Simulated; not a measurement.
# NaI: one atom moved over a plane, part 2 of 2

This session takes NaI and sets out to map the energy of atom 1 (Na) over a plane.

DFT LDA, scalar-relativistic, plane waves, PAW.

## Step 10: Changing settings: xc revpbe, ecutwfc left out

input.yaml

```yaml
crystal:
  lattice:
    - [0.0, 3.2364, 3.2364]
    - [3.2364, 0.0, 3.2364]
    - [3.2364, 3.2364, 0.0]
  atoms:
    - { symbol: Na, position: [0.0154492646, -0.0154492646, -0.0154492646] }
    - { symbol: I, position: [0.5, 0.5, 0.5] }
kpoints:
  mp_grid: { grid: [6, 6, 6] }
hamiltonian:
  xc: revpbe
scf:
  occupations: { method: gaussian, width: 0.05 }
output:
  forces: true
  eigenvalues: true
  stress: true
```

Started as:

```sh
> dft run input.yaml --threads 1 --pin off --max-ram 1228MiB --backend cpu --events-out ev --progress --plain --runs-dir out
```

The program printed:

```text
Warning: RAYON_NUM_THREADS=1 ignored (pool sized by the plan → 1); use --threads N
Engine: dft, aarch64-unknown-linux-gnu
Pseudopotentials: kind: paw
Pseudopotential: Na, paw, valence charge 9, recommended cutoff 420 eV (normal), Na.paw
Pseudopotential: I, paw, valence charge 17, recommended cutoff 420 eV (normal), I.paw
Functional definition: revPBE
  parameter kappa = 1.245
  parameter beta = 0.06672455060314922
  exchange = pbe_x(kappa = kappa, mu = beta*pi^2/3)
  correlation = pbe_c(beta = beta)
Crystal: 2 atoms, lattice volume = 67.798 Å³
Basis set: ecut = 420 eV, 1363 PW (Γ), exchange–correlation on 64×64×64 points (8 copies of the dense FFT grid, shifted against one another)
Bands: 17, of which v1, the nominal top of the filled ones, is band 13 counted from 1 (12 counted from 0)
Symmetry: 8 space group operations
Space group: I4mm (ITA 107), of the structure as read, at distance tolerance 4.1e-5 Å
k-points: 30 of 216 (time reversal used)
Non-local potential: Na, projectors of the file, l = 0: 3, l = 1: 2, l = 2: 1
Non-local potential: I, projectors of the file, l = 0: 2, l = 1: 2, l = 2: 2, l = 3: 2
PAW form: soft (Blöchl's): semilocal exchange-correlation on the pseudo side does not see the compensation charge
PAW frozen core: Na, regenerated for the run's functional, and the local potential with it (the file was generated under x = pbe(κ = 0.804, μ = 0.2195149727645171), c = pbe(β = 0.06672455060314922))
PAW frozen core: I, regenerated for the run's functional, and the local potential with it (the file was generated under x = pbe(κ = 0.804, μ = 0.2195149727645171), c = pbe(β = 0.06672455060314922))
PAW one-centre angular grid: Na, 110 points (default); XC on 64 Gauss nodes
PAW one-centre angular grid: I, 590 points (default); XC on 64 Gauss nodes
Initial density: superposition of atomic densities (neutral atoms: chi_scale 0, normalization atom), corrected by the library's trained network
Initial wavefunctions: pseudopotential atomic-orbital guess
Functional: x = revpbe(κ = 1.245, μ = 0.2195149727645171), c = pbe(β = 0.06672455060314922)
SCF iter   1: F=—  HF=-9010.342833 eV  |F-HF|=—  |Δ(HF+E_count)|=         —  Δρ=2.32e-3  dr2=5.40e-3  ethr=1.77e-3  ⟨swp⟩=6.1  Hψ=2759  notcnv=0
preconditioner: auto → none  [insulator: Δε(μ)=3.872 eV  Ē_g=10.730 eV  σ=0.050 eV  W_gap=1.00  n_scr=14 (ndim 8)  ℏωp=12.8 eV  f_vac=0.066  D(μ)=0.00/eV (n_scr^D=0)  ε∞_Penn≈2.4]
SCF iter   2: F=—  HF=-9010.342731 eV  |F-HF|=—  |Δ(HF+E_count)|=   1.02e-4  Δρ=8.91e-4  dr2=8.00e-4  ethr=2.08e-5  ⟨swp⟩=2.0  Hψ=1186  notcnv=0
SCF iter   3: F=—  HF=-9010.342430 eV  |F-HF|=—  |Δ(HF+E_count)|=   3.01e-4  Δρ=3.62e-4  dr2=7.67e-5  ethr=3.08e-6  ⟨swp⟩=2.5  Hψ=800  notcnv=0
SCF iter   4: F=—  HF=-9010.342466 eV  |F-HF|=—  |Δ(HF+E_count)|=   3.60e-5  Δρ=8.96e-5  dr2=8.70e-6  ethr=2.95e-7  ⟨swp⟩=2.0  Hψ=870  notcnv=0
SCF iter   5: F=—  HF=-9010.342466 eV  |F-HF|=—  |Δ(HF+E_count)|=   4.52e-7  Δρ=1.90e-5  dr2=3.14e-7  ethr=3.35e-8  ⟨swp⟩=2.0  Hψ=630  notcnv=0
SCF iter   6: F=-9010.342466 eV  HF=-9010.342466 eV  |F-HF|=2.76e-8  |Δ(HF+E_count)|=   5.87e-8  Δρ=6.33e-6  dr2=5.27e-8  ethr=3.85e-10  ⟨swp⟩=7.0  Hψ=2461  notcnv=0
SCF 1 converged in 6 iterations: F = -9010.342466 eV  dr2 = 5.27e-8
SCF converged after 6 iterations
Free energy (F): -9010.342466 eV
Harris-Foulkes:  -9010.342466 eV  (|F-HF|=2.76e-8)
Internal energy: -9010.342466 eV  (E = F + TS)
E sigma→0 (E₀):  -9010.342466 eV
Fermi energy:    5.052078 eV
--- Per-component energies (eV) ---
  E_band       = -611.857724
  E_kinetic    = 310.045154
  E_local      = -3352.449091  (includes V_loc(G=0)·N_el)
  E_nonlocal   = 24.242935
  E_hartree    = 1521.388843
  E_xc         = -167.940222
  E_vxc        = -179.265381  (∫ρ·V_xc dr)
  E_paw        = -5088.400788  (= ΣΔE_a)
  E_vpaw       = -457.195568  (= ΣTr[D̂ρ^β])
  E_aug_tail   = -0.000055  (compensation charges beyond the density's cutoff)
  E_ewald      = -2257.167453
  E_core_change = -0.061788  (= ΣΔE_core)
  E_smearing   = -0.000000  (= −TS)
  E_closure    = -0.000000  (closes the sum)
  Σ components = -9010.342466   (vs F -9010.342466, Δ=0.00e0)
--- Forces (eV/Å), atoms counted from 1 ---
  atom   1  Na     0.10077542     0.00000000     0.00000000
  atom   2  I     -0.10083336     0.00000000     0.00000000
  max |Σ_I F_I| component: 5.79e-5 eV/Å
--- Stress (GPa, compression-positive) ---
        1.650093       0.000000       0.000000
        0.000000       1.454433      -0.000000
       -0.000000      -0.000000       1.454433
  P = ⅓ Tr σ = 1.5197 GPa (15.197 kbar)
--- Band table (eV; the first three rows and the last of 30) ---
  k-point 0: bands = ["-47.5233", "-39.8988", "-39.8987", "-39.8952", "-39.8952", "-39.8952", "-19.3111", "-19.3108", "-19.3108", "-7.8607", "3.1147", "3.1186", "3.1186", "6.9851", "11.1760", "11.1760", "11.1802"]
  k-point 1: bands = ["-47.5233", "-39.8988", "-39.8987", "-39.8952", "-39.8952", "-39.8952", "-19.3122", "-19.3110", "-19.3108", "-7.7880", "2.4130", "3.0424", "3.0449", "7.7738", "10.7080", "11.3696", "11.3733"]
  k-point 2: bands = ["-47.5232", "-39.8988", "-39.8987", "-39.8951", "-39.8951", "-39.8951", "-19.3147", "-19.3112", "-19.3110", "-7.6340", "1.4056", "2.9047", "2.9070", "8.4021", "10.9646", "10.9654", "11.2937"]
  k-point 29: bands = ["-47.5232", "-39.8987", "-39.8987", "-39.8952", "-39.8950", "-39.8950", "-19.3140", "-19.3129", "-19.3128", "-7.4694", "1.4875", "2.0401", "2.2542", "8.6604", "9.7592", "11.8356", "11.9273"]
```

Wall time 3.8 s (1 thread of an Arm CPU, shared host); peak memory 0.33 GiB.

| run | ending | energy change | pressure (GPa) | gap (eV) | force (eV/Å) | cycles | time |
| --- | --- | --- | --- | --- | --- | --- | --- |
| step 9 | converged | - | -1.6 | 3.33 | 0.07 | 6 | 3.5 s |
| variant | converged | not comparable | 1.5 | 3.87 | 0.10 | 6 | 3.8 s |

After a change of functional the difference of the totals has no physical meaning; the pressure goes from -1.6 to 1.5 GPa, the gap on the mesh goes from 3.33 to 3.87 eV and the largest force goes from 0.07 to 0.10 eV/Å. At this fixed cell a higher pressure means that this functional prefers a larger volume than the reference.

## Step 11: p = -0.100, q = -0.100

input.yaml

```yaml
crystal:
  lattice:
    - [0.0, 3.2364, 3.2364]
    - [3.2364, 0.0, 3.2364]
    - [3.2364, 3.2364, 0.0]
  atoms:
    - { symbol: Na, position: [0.0, -0.0308985292, 0.0] }
    - { symbol: I, position: [0.5, 0.5, 0.5] }
basis:
  ecutwfc: 420
kpoints:
  mp_grid: { grid: [6, 6, 6] }
hamiltonian:
  xc: lda
scf:
  occupations: { method: gaussian, width: 0.05 }
output:
  forces: true
  stress: true
  eigenvalues: true
```

Started as:

```sh
> dft run input.yaml --threads 1 --pin off --max-ram 1228MiB --backend cpu --events-out ev --progress --plain --runs-dir out
```

The program printed, cut to the lines that bear on the results:

```text
[...]
SCF converged after 6 iterations
Free energy (F): -8824.967477 eV
[...]
E sigma→0 (E₀):  -8824.967477 eV
Fermi energy:    4.441649 eV
[...]
--- Forces (eV/Å), atoms counted from 1 ---
  atom   1  Na     0.07008169     0.00000000     0.07008169
  atom   2  I     -0.07011100     0.00000000    -0.07011100
[...]
--- Stress (GPa, compression-positive) ---
       -1.483153       0.000000      -0.026155
        0.000000      -1.650180       0.000000
       -0.026155       0.000000      -1.483153
  P = ⅓ Tr σ = -1.5388 GPa (-15.388 kbar)
--- Band table (eV; the first three rows and the last of 46) ---
  k-point 0: bands = ["-47.1259", "-40.2541", "-40.2541", "-40.2506", "-40.2504", "-40.2502", "-19.6281", "-19.6276", "-19.6273", "-8.3528", "2.7652", "2.7731", "2.7733", "6.1096", "10.6084", "10.6090", "10.6184"]
[...]
```

Run time: 5.2 s. Hardware: 1 thread of an Arm CPU, shared host; peak memory 0.34 GiB.

## Step 12: Changing settings: ecutrho_ratio 8

Changes to input.yaml since step 11:

```diff
@@ -10,2 +10,3 @@
   ecutwfc: 420
+  ecutrho_ratio: 8
 kpoints:
@@ -18,3 +19,3 @@
   forces: true
+  eigenvalues: true
   stress: true
-  eigenvalues: true
```

Started as:

```sh
> dft run input.yaml --threads 1 --pin off --max-ram 1228MiB --backend cpu --events-out ev --progress --plain --runs-dir out
```

The program printed, cut to the lines that bear on the results:

```text
Warning: RAYON_NUM_THREADS=1 ignored (pool sized by the plan → 1); use --threads N
[...]
Pseudopotentials: kind: paw
Pseudopotential: Na, paw, valence charge 9, recommended cutoff 420 eV (normal), Na.paw
Pseudopotential: I, paw, valence charge 17, recommended cutoff 420 eV (normal), I.paw
Functional definition: SPW92
[...]
Crystal: 2 atoms, lattice volume = 67.798 Å³
Basis set: ecut = 420 eV, 1363 PW (Γ)
Bands: 17, of which v1, the nominal top of the filled ones, is band 13 counted from 1 (12 counted from 0)
Symmetry: 4 space group operations
Space group: Imm2 (ITA 44), of the structure as read, at distance tolerance 4.1e-5 Å
k-points: 46 of 216 (time reversal used)
[...]
SCF iter   1: F=—  HF=-8824.972673 eV  |F-HF|=—  |Δ(HF+E_count)|=         —  Δρ=5.27e-3  dr2=7.54e-3  ethr=1.77e-3  ⟨swp⟩=6.0  Hψ=4215  notcnv=0
[...]
SCF iter   6: F=-8824.967462 eV  HF=-8824.967462 eV  |F-HF|=1.01e-8  |Δ(HF+E_count)|=   1.93e-9  Δρ=3.43e-6  dr2=1.23e-8  ethr=3.85e-10  ⟨swp⟩=6.3  Hψ=3341  notcnv=0
[...]
SCF converged after 6 iterations
Free energy (F): -8824.967462 eV
[...]
E sigma→0 (E₀):  -8824.967462 eV
Fermi energy:    4.441650 eV
[...]
--- Forces (eV/Å), atoms counted from 1 ---
  atom   1  Na     0.07007405     0.00000000     0.07007405
  atom   2  I     -0.07010498     0.00000000    -0.07010498
[...]
--- Stress (GPa, compression-positive) ---
       -1.483134       0.000000      -0.026149
        0.000000      -1.650180       0.000000
       -0.026149       0.000000      -1.483134
  P = ⅓ Tr σ = -1.5388 GPa (-15.388 kbar)
--- Band table (eV; the first three rows and the last of 46) ---
  k-point 0: bands = ["-47.1259", "-40.2541", "-40.2541", "-40.2506", "-40.2504", "-40.2502", "-19.6281", "-19.6276", "-19.6273", "-8.3528", "2.7652", "2.7731", "2.7733", "6.1096", "10.6084", "10.6090", "10.6184"]
[...]
```

Wall time 5.3 s (1 thread of an Arm CPU, shared host); peak memory 0.37 GiB.

| run | ending | energy change | pressure (GPa) | gap (eV) | force (eV/Å) | cycles | time |
| --- | --- | --- | --- | --- | --- | --- | --- |
| step 11 | converged | 0 | -1.5 | 3.34 | 0.10 | 6 | 5.2 s |
| variant | converged | 0.0 meV/atom | -1.5 | 3.34 | 0.10 | 6 | 5.3 s |

The changed keys (ecutrho_ratio) make no visible difference here (energy 0.0 meV/atom).

## Step 13: All points together

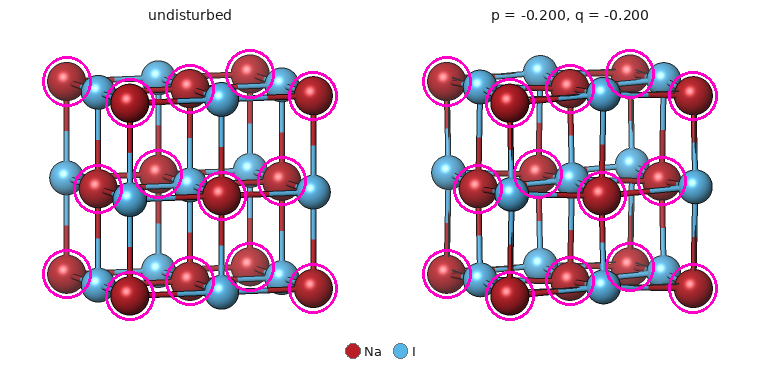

The undisturbed cell and the costliest point of the scan, at one scale, with neighbouring cells. Atom 1 and its images are ringed.

Energy above the undisturbed cell in eV/cell; points alike by symmetry are filled in, and a dash was not computed:

| p \ q | -0.200 | -0.100 | 0.000 | 0.100 | 0.200 |
| --- | --- | --- | --- | --- | --- |
| -0.200 | 0.029 | 0.018 | 0.015 | 0.018 | 0.029 |
| -0.100 | 0.018 | 0.007 | 0.003 | 0.007 | 0.018 |
| 0.000 | 0.015 | 0.003 | 0.000 | 0.003 | 0.015 |
| 0.100 | 0.018 | 0.007 | 0.003 | 0.007 | 0.018 |
| 0.200 | 0.029 | 0.018 | 0.015 | 0.018 | 0.029 |

Pressure in GPa:

| p \ q | -0.200 | -0.100 | 0.000 | 0.100 | 0.200 |
| --- | --- | --- | --- | --- | --- |
| -0.200 | -1.2 | -1.4 | -1.4 | -1.4 | -1.2 |
| -0.100 | -1.4 | -1.5 | -1.6 | -1.5 | -1.4 |
| 0.000 | -1.4 | -1.6 | -1.6 | -1.6 | -1.4 |
| 0.100 | -1.4 | -1.5 | -1.6 | -1.5 | -1.4 |
| 0.200 | -1.2 | -1.4 | -1.4 | -1.4 | -1.2 |

Gap on the mesh in eV:

```csv
p \ q,-0.200,-0.100,0.000,0.100,0.200
-0.200,3.35,3.34,3.34,3.34,3.35
-0.100,3.34,3.34,3.33,3.34,3.34
0.000,3.34,3.33,3.33,3.33,3.34
0.100,3.34,3.34,3.33,3.34,3.34
0.200,3.35,3.34,3.34,3.34,3.35
```

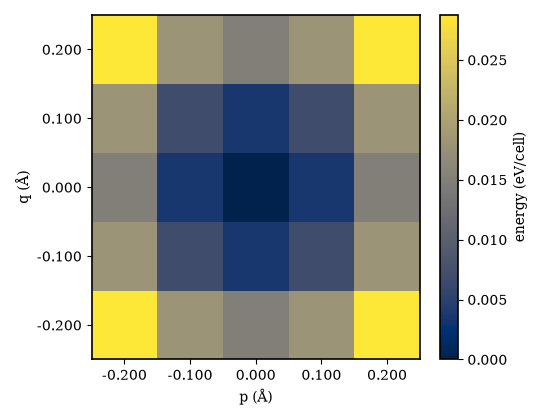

The energy map; blank cells were not computed.

## Step 14: Results

The summary covers parts 1 to 2.

| quantity | value |
| --- | --- |
| highest point | 0.029 eV/cell at (p, q) = (-0.200, -0.200) |
| lowest point away from the origin | 0.003 eV/cell at (-0.100, 0.000) |
| step 5, run with chi_scale 0.1 (against step 4) | 0.0 meV/atom |
| step 8, run with ecutrho_ratio 9, dispersion d3bj, dr2_threshold 1.0e-08 (against step 7) | -252.7 meV/atom; the pressure goes from -1.4 to -2.7 GPa |
| step 10, run with xc revpbe, ecutwfc left out (against step 9) | converged; the pressure goes from -1.6 to 1.5 GPa; the gap on the mesh goes from 3.33 to 3.87 eV |
| step 12, run with ecutrho_ratio 8 (against step 11) | 0.0 meV/atom |

The undisturbed cell is the lowest computed point. Read as harmonic, the points at ±0.100 Å give force constants of 0.70 eV/Å² along p and 0.70 eV/Å² along q, so the site is nearly isotropic in this plane. The gap on the mesh runs from 3.33 to 3.35 eV over the map. Spin-orbit coupling is left out, which matters for the bands of I.

These are semilocal Kohn-Sham gaps, which aren't the measured quantity. Such gaps usually fall short of the measured ones; spin-orbit coupling, left out here, narrows gaps with I, so the two errors partly cancel.
